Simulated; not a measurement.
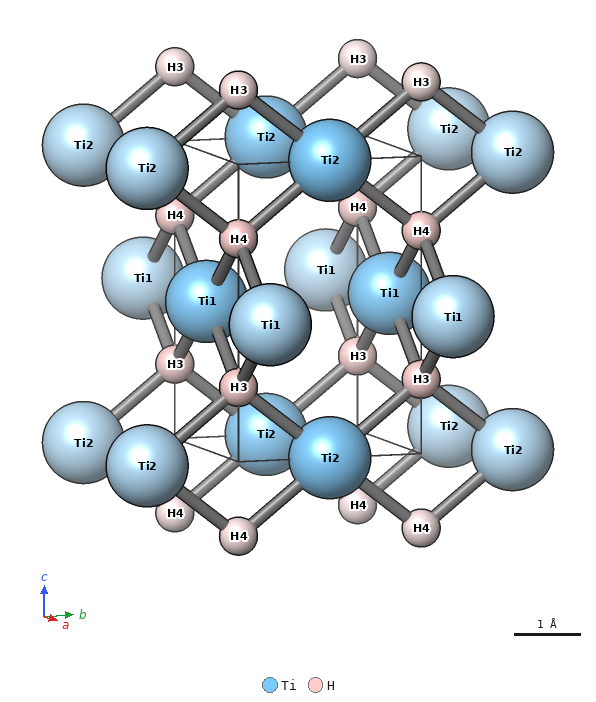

**Figure 1.** The structure (ball-and-stick view of the cell of the calculation, seen slightly off an axis; neighbours outside the cell are drawn fainter; atoms are numbered from 1 in the order of the input).

Single-point calculation of TiH

TiH (4 atoms in the cell), computed with DFT PBEsol, scalar-relativistic, plane waves, PAW, no spin polarisation.

The structure derives from a Materials Project entry. Figures and captions count atoms from 1; the log counts them from 0 in places.

## Input file
```yaml
crystal:
  lattice:
    - [2.9474928546, 0.0, 0.0]
    - [0.0, 2.9474928546, 0.0]
    - [0.0, 0.0, 4.56814048]
  atoms:
    - { symbol: Ti, position: [0.5, 0.0, 0.5] }
    - { symbol: Ti, position: [0.0, 0.5, 0.0] }
    - { symbol: H, position: [0.0, 0.0, 0.25] }
    - { symbol: H, position: [0.0, 0.0, 0.75] }
basis:
  ecutwfc: 420
  fft_grid_basis: typed
kpoints:
  mp_grid: { grid: [12, 12, 8] }
hamiltonian:
  xc: pbesol
  pseudopotentials: { kind: paw }
scf:
  occupations: { method: gaussian, width: 0.05 }
output:
  forces: true
  stress: true
  eigenvalues: true
  bader: true
  write_density: true
  volumetric_format: npy
```

Command:
```bash
dft run input.yaml --threads 1 --pin off --max-ram 2560MiB --backend cpu --events-out ev --progress --plain --runs-dir out
```

## Output
```
Engine: dft, aarch64-unknown-linux-gnu
Pseudopotentials: kind: paw
Pseudopotential: Ti, paw, valence charge 12, recommended cutoff 420 eV (normal), Ti.paw
Pseudopotential: H, paw, valence charge 1, recommended cutoff 420 eV (normal), H.paw
Functional definition: PBEsol
  exchange = pbesol_x
  correlation = pbesol_c
Crystal: 4 atoms, lattice volume = 39.687 Å³
Basis set: ecut = 420 eV, 763 PW (Γ), exchange–correlation on 40×40×64 points (8 copies of the dense FFT grid, shifted against one another)
Bands: 17, of which v1, the nominal top of the filled ones, is band 13 counted from 1 (12 counted from 0)
Symmetry: 16 space group operations
Space group: P42/mmc (ITA 131), of the structure as read, at distance tolerance 3.4e-5 Å
k-points: 140 of 1152
Non-local potential: Ti, projectors of the file, l = 0: 3, l = 1: 2, l = 2: 3, l = 3: 1
Non-local potential: H, projectors of the file, l = 0: 2, l = 1: 1
PAW form: soft (Blöchl's): semilocal exchange-correlation on the pseudo side does not see the compensation charge
PAW frozen core: Ti, regenerated for the run's functional, and the local potential with it (the file was generated under x = pbe(κ = 0.804, μ = 0.2195149727645171), c = pbe(β = 0.06672455060314922))
PAW one-centre angular grid: Ti, 590 points (default); XC on 64 Gauss nodes
PAW one-centre angular grid: H, 110 points (default); XC on 64 Gauss nodes
Initial density: superposition of atomic densities (neutral atoms: chi_scale 0, normalization atom), corrected by the library's trained network
Initial wavefunctions: pseudopotential atomic-orbital guess
Functional: x = pbesol(κ = 0.804, μ = 0.12345679012345678), c = pbesol(β = 0.046)
SCF iter   1: F=—  HF=-4980.790453 eV  |F-HF|=—  |Δ(HF+E_count)|=         —  Δρ=1.35e-2  dr2=5.85e-2  ethr=1.77e-3  ⟨swp⟩=4.2  Hψ=9775  notcnv=0
preconditioner: auto → Kerker (q_TF=auto, 2.543 Å⁻¹)  [metal: Δε(μ)=0.003 eV  Ē_g=4.555 eV  σ=0.050 eV  W_gap=0.04  n_scr=14 (ndim 8)  ℏωp=18.6 eV  f_vac=0.000  D(μ)=1.61/eV (n_scr^D=14)]
SCF iter   2: F=—  HF=-4980.776797 eV  |F-HF|=—  |Δ(HF+E_count)|=   1.37e-2  Δρ=6.02e-3  dr2=1.08e-2  ethr=2.25e-4  ⟨swp⟩=2.6  Hψ=4763  notcnv=0  defer=1
SCF iter   3: F=—  HF=-4980.774138 eV  |F-HF|=—  |Δ(HF+E_count)|=   2.66e-3  Δρ=1.75e-3  dr2=1.06e-3  ethr=4.16e-5  ⟨swp⟩=2.0  Hψ=3276  notcnv=0  defer=1
SCF iter   4: F=—  HF=-4980.773901 eV  |F-HF|=—  |Δ(HF+E_count)|=   2.37e-4  Δρ=3.50e-4  dr2=4.77e-5  ethr=4.07e-6  ⟨swp⟩=2.0  Hψ=2750  notcnv=0  defer=1
SCF iter   5: F=—  HF=-4980.773866 eV  |F-HF|=—  |Δ(HF+E_count)|=   3.50e-5  Δρ=5.76e-5  dr2=1.05e-6  ethr=1.84e-7  ⟨swp⟩=1.9  Hψ=2661  notcnv=0  defer=1
SCF iter   6: F=-4980.773866 eV  HF=-4980.773866 eV  |F-HF|=8.80e-9  |Δ(HF+E_count)|=   5.61e-9  Δρ=1.24e-5  dr2=3.44e-8  ethr=3.85e-10  ⟨swp⟩=5.1  Hψ=9883  notcnv=0
SCF 1 converged in 6 iterations: F = -4980.773866 eV  dr2 = 3.44e-8
  greatest PAW one-centre occupation: 0.999 electrons in one spin orbital (limit 2), on the Ti atom at site 1 (counted from 0), in its partial waves of l = 0
SCF converged after 6 iterations
Free energy (F): -4980.773866 eV
Harris-Foulkes:  -4980.773866 eV  (|F-HF|=8.80e-9)
Internal energy: -4980.771706 eV  (E = F + TS)
E sigma→0 (E₀):  -4980.772786 eV
Entropy (-TS):   -0.002160 eV (-0.540 meV/atom)
Fermi energy:    11.939944 eV
--- Per-component energies (eV) ---
  E_band       = -343.047906
  E_kinetic    = 573.347687
  E_local      = -1722.668963  (includes V_loc(G=0)·N_el)
  E_nonlocal   = 20.125222
  E_hartree    = 697.681753
  E_xc         = -212.661214
  E_vxc        = -268.187135  (∫ρ·V_xc dr)
  E_paw        = -2045.307706  (= ΣΔE_a)
  E_vpaw       = -341.030445  (= ΣTr[D̂ρ^β])
  E_aug_tail   = -0.002287  (compensation charges beyond the density's cutoff)
  E_ewald      = -2291.564967
  E_core_change = 0.278769  (= ΣΔE_core)
  E_smearing   = -0.002160  (= −TS)
  E_closure    = 0.000000  (closes the sum)
  Σ components = -4980.773866   (vs F -4980.773866, Δ=0.00e0)
--- Forces (eV/Å), atoms counted from 1 ---
  atom   1  Ti     0.00000000     0.00000000     0.00000000
  atom   2  Ti     0.00000000     0.00000000     0.00000000
  atom   3  H      0.00000000     0.00000000     0.00000000
  atom   4  H      0.00000000     0.00000000     0.00000000
  max |Σ_I F_I| component: 8.67e-19 eV/Å
--- Stress (GPa, compression-positive) ---
       -3.543671       0.000000       0.000000
        0.000000      -3.543671       0.000000
        0.000000       0.000000      -2.628706
  P = ⅓ Tr σ = -3.2387 GPa (-32.387 kbar)
--- Band table (eV; the first three rows and the last of 140) ---
  k-point 0: bands = ["-44.7305", "-44.6454", "-21.2932", "-20.9598", "-20.9598", "-20.8434", "-20.8085", "-20.8085", "2.8278", "8.1619", "9.2447", "9.5780", "11.9762", "12.5401", "12.5401", "13.5350", "14.3361"]
  k-point 1: bands = ["-44.7272", "-44.6486", "-21.2769", "-20.9561", "-20.9561", "-20.8614", "-20.8123", "-20.8123", "2.9524", "7.5745", "9.6561", "9.7142", "11.9262", "12.6038", "12.6038", "13.4158", "14.3592"]
  k-point 2: bands = ["-44.7181", "-44.6579", "-21.2301", "-20.9462", "-20.9462", "-20.9123", "-20.8224", "-20.8224", "3.3190", "6.6018", "9.8831", "10.3732", "11.7573", "12.7902", "12.7902", "13.0773", "14.4256"]
  k-point 139: bands = ["-44.6143", "-44.6143", "-21.2627", "-21.2627", "-21.1091", "-21.1091", "-20.9817", "-20.9817", "6.6229", "6.6229", "10.1761", "10.1761", "11.6686", "11.6686", "13.3985", "13.3985", "15.3380"]
--- Bader charges: 4 sites ---
  site symbol  charge [e]  shift [e]
     0     Ti      0.8118     0.0004
     1     Ti      0.8118     0.0004
     2      H     -0.8118     0.0004
     3      H     -0.8118     0.0004
  estimated error of the sums over rays = 5.0e-4 e
```

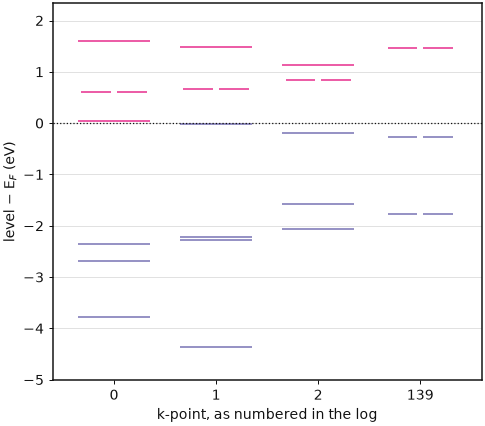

**Figure 2.** Kohn–Sham levels near the Fermi level (dotted) at the few k-points that the log prints; levels within 0.02 eV of each other stand side by side. The system is metallic on the full mesh.

## Key numbers

- outcome: converged
- space group (tolerance 0.01 Å): P4₂/mmc (131)
- electrons treated: 26
- free energy: −4980.7739 eV
- Fermi energy: 11.940 eV
- gap on the k-point mesh: none (metallic)
- pressure: −3.24 GPa
- largest force (length of the vector): under 0.001 eV/Å
- hardware: 1 thread of Arm Neoverse N1, 98 GiB of memory available, shared host
- wall time: 43 s
- peak memory: 0.34 GiB
